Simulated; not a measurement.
Given this structure:

```yaml
crystal:
  lattice:
    - [3.92942, 0.00000, 0.00000]
    - [-1.96471, 3.40298, 0.00000]
    - [0.00000, 0.00000, 6.49587]
  atoms:
    - { symbol: Ge, position: [0.66667, 0.33333, 0.06326] }
    - { symbol: Ge, position: [0.33333, 0.66667, 0.56326] }
    - { symbol: Ge, position: [0.66667, 0.33333, 0.43674] }
    - { symbol: Ge, position: [0.33333, 0.66667, 0.93674] }
```

> Give a crystallographic description of this input.

The element is germanium. The structure has P6_3/mmc (No. 194) symmetry and a primitive hexagonal lattice. The structure is of the kind named hexagonal diamond (lonsdaleite type). The cell holds four atoms. Each Ge is bonded to four Ge in a tetrahedral arrangement at 2.41 to 2.43 Å. The bonds build a three-dimensional framework.

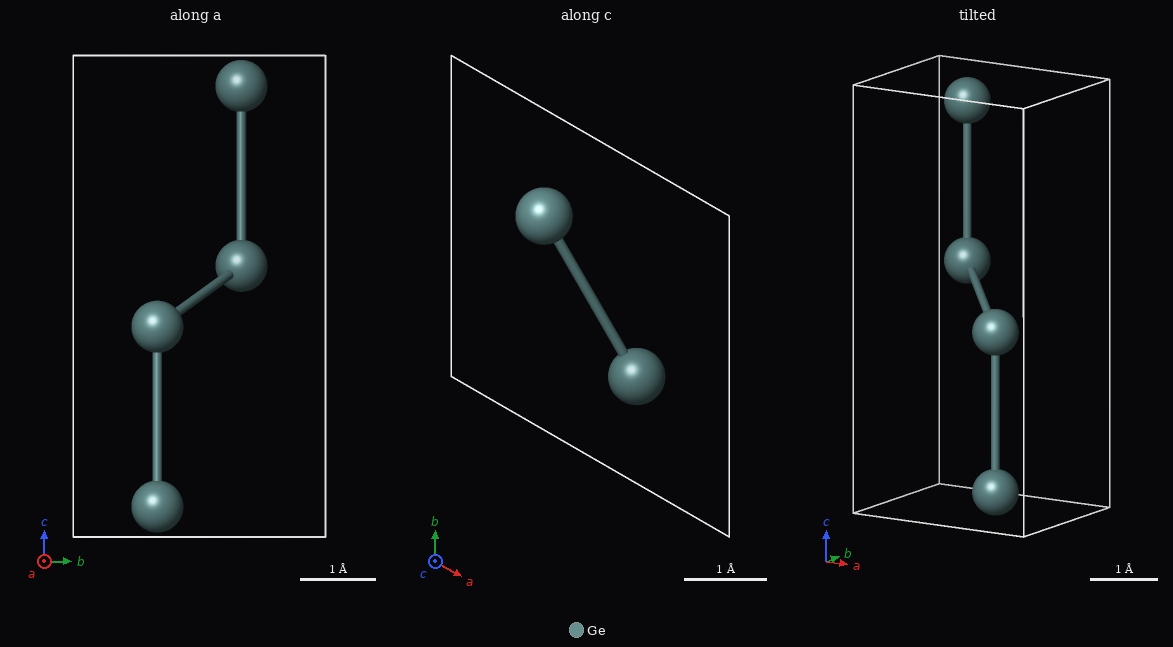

This ball-and-stick model is shown along the a axis, along the c axis and slightly off an axis. The parallelepiped is the conventional unit cell.

The structure comes from a structure listed in the Materials Project. It was relaxed with DFT PBE, scalar-relativistic, plane waves, PAW under a constraint or pressure on the cell, so some stress remains.

At this level of theory the cell isn't at rest (compressed, at 7 GPa), so its distances can differ from those at equilibrium, the more so the softer the solid.

The PBE cell relaxation behind this (4 atoms in its input) took 26 s (wall time) on one thread of AMD EPYC 9R45 (Zen 5), with a peak memory of 0.55 GiB. Launch command: `dft run input.yaml --threads 1 --pin off --max-ram 3072MiB --backend cpu --events-out ev --progress --plain --runs-dir out`. The host was shared, and the program was a development build.
